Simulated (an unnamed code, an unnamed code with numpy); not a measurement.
# MgS: gap against imposed strain, fitted and tested on a withheld row

System: MgS, 1 Mg and 1 S in the cell. From the study “MgS under biaxial strain, [111] free”.

Method: DFT r2SCAN, scalar-relativistic, plane waves, PAW; PAW set soft_1 (unnamed code). Settings shared by all rows: cutoff 500 eV, 6×6×6 k-mesh. Under compression the gap changes by +16 meV for each per cent of compression (line through 5 points, worst residual 5 meV). Under tension the gap changes by -139 meV for each per cent of tension (line through 5 points, worst residual 0 meV). The strain splits the valence top: the next level lies 109 meV below it at -1 % and 99 meV below it at +1 %. Without spin–orbit coupling, spacings that are not well above its splitting, and the hole masses, are not those of the real crystal. Semilocal functionals usually give gaps that are too small, and light masses that are too light along with them.

In-plane strain imposed, axis [111] free.

Results; the value marked ? is withheld:

```csv
imposed strain,gap (eV)
-0.02,4.1727
-0.015,4.1707
-0.01,4.1657
-0.005,4.1547
0,4.1401
0.005,?
0.01,4.0020
0.015,3.9322
0.02,3.8629
```

Fit the rows given and predict the gap at imposed strain = 0.005.

**Law.** Strain of this kind splits degenerate edges, and another branch bounds the gap on each side of zero, so two straight lines meet in a kink at x = 0, where x is the imposed strain. In symbols, E_g = c0 + c1 min(x, 0) + c2 max(x, 0), with gap in eV.

**Fit.** Least squares on 8 rows gives c0 = 4.14415, c1 = -1.64994 and c2 = -14.1045.

```csv
imposed strain,computed,fit,computed − fit
-0.02,4.1727,4.17715,-0.00445
-0.015,4.1707,4.16890,0.00180
-0.01,4.1657,4.16065,0.00505
-0.005,4.1547,4.15240,0.00230
0,4.1401,4.14415,-0.00405
0.01,4.0020,4.00310,-0.00110
0.015,3.9322,3.93258,-0.00038
0.02,3.8629,3.86206,0.00084
```

The gap moves by 16.5 meV for each per cent of compression and by -141 meV for each per cent of tension.

**Prediction.** At imposed strain = 0.005 the law predicts 4.07363 eV. The computed value is 4.0715 eV, 0.00213 below the prediction (0.1 % of it). The row lies between fitted rows, so this is an interpolation. The miss is smaller than the rms residual of the fit, 0.00301.

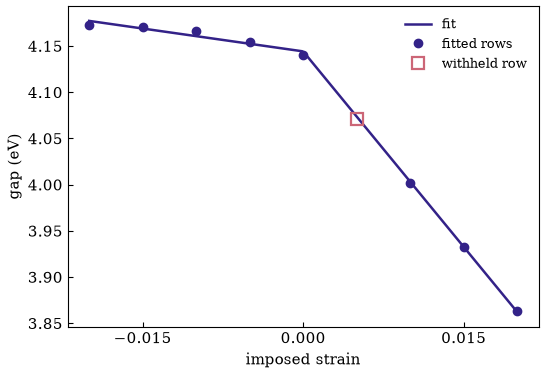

The rows, the fitted law and the withheld row.

Wall times in the study that this comes from, which may hold more runs than are used here (unnamed code, r2SCAN, MgS, 2 atoms, k-mesh 6×6×6, cutoff 500 eV), all on 4 threads of Intel Xeon Platinum 8559C (Emerald Rapids), shared host:

| run | dense mesh | runs | wall time |
| --- | --- | --- | --- |
| SCF | – | 2 | 0.59 to 1.8 s each |
| cell relaxation | – | 2 | 1.6 to 1.8 s each |
| SCF, dense-mesh levels and bands, from a saved state | 12×12×12 | 9 | 1.4 to 3 s each |
| SCF and states at listed k-points, from a saved state | – | 17 | 0.91 to 2.7 s each |
| relaxation of atoms | – | 11 | 3.1 to 3.9 s each |

Each time is that of one step. Some steps read the files of earlier runs, which need not all be listed here.

[Launcher and loader lines and one remark on files are left out of these logs.]

[Logs are printed without paths, hosts, clocks, repeated set-up lines and the standing remarks that a program may print on its own settings, such as how far it seeks lower states.]

[Hosts, paths, dates, database ids (printed as entryN), source tags and the programs' standing remarks are cut or masked in the printed files.]
